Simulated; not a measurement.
# Be (P6_3/mmc, 2 atoms in the cell): energy less the reference against strain, fitted and tested on a withheld row

System: Be (P6_3/mmc, 2 atoms in the cell), 2 Be in the cell. From the study “Be (P6_3/mmc, 2 atoms in the cell) under uniaxial strain along c”.

Method: DFT LDA, scalar-relativistic, plane waves, PAW; PAW set soft_1. Settings shared by all rows: cutoff 420 eV. The PAW files were made for PBE; the program adapts parts of them to the functional of the run, but their partial waves stay those of PBE, an approximation that was not tested in this session. Only the zone centre was solved, so an instability at another wavevector cannot show here.

Stress is positive in compression; energies are extrapolated to zero smearing, and E0 is that at rest; the edges not held and the atoms are relaxed in each cell; all runs use 24×24×12 k points and Methfessel-Paxton smearing of 0.2 eV.

The table, with one value held back:

```csv
strain (%),energy less the reference (meV/atom)
-4,15.82
-3,8.77
-2,3.83
-1,?
0,0.00
1,0.94
2,3.68
3,8.11
4,14.14
```

What energy less the reference should the row at strain = -1 % hold? Fit a suitable law to the other rows.

**Law.** Counted from rest, the energy starts with the square of the strain, and a cubic term holds the first anharmonic part. In symbols, E = c2 x² + c3 x³, x in %, with energy less the reference in meV/atom.

**Fit.** Least squares on 7 rows gives c2 = 0.93674 and c3 = -0.01294.

```csv
strain (%),computed,fit,computed − fit
-4,15.82,15.816,0.004
-3,8.77,8.780,-0.010
-2,3.83,3.850,-0.020
1,0.94,0.924,0.016
2,3.68,3.643,0.037
3,8.11,8.081,0.029
4,14.14,14.160,-0.020
```

The cubic term is negative, so stretching costs less than compression of the same size.

**Prediction.** At strain = -1 % the law predicts 0.950 meV/atom. The computed value is 0.94 meV/atom, 0.010 below the prediction. The row lies between fitted rows, so this is an interpolation. The miss is smaller than the rms residual of the fit, 0.022.

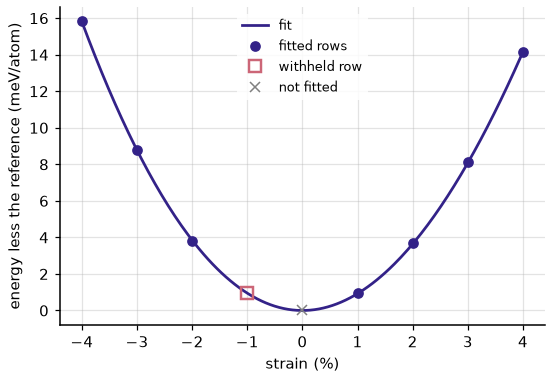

The rows, the fitted law and the withheld row.

Measured cost of this study's runs, whether or not they are used above (LDA, Be, 2 atoms, cutoff 420 eV), all on 4 threads of Arm Neoverse V2, shared host:

| run | k-mesh | runs | wall time |
| --- | --- | --- | --- |
| cell relaxation | 9×9×6 | 1 | 0.68 s |
| cell relaxation | 21×21×12 | 1 | 2.2 s |
| cell relaxation | 24×24×12 | 9 | 2.7 to 6.9 s each |
| DFPT phonons | 24×24×12 | 9 | 4.7 to 5.2 s each |

[Logs are printed without paths, hosts, clocks, repeated set-up lines and the standing remarks that a program may print on its own settings, such as how far it seeks lower states.]

[Hosts, paths, dates, database ids (printed as entryN), source tags and the programs' standing remarks are cut or masked in the printed files.]
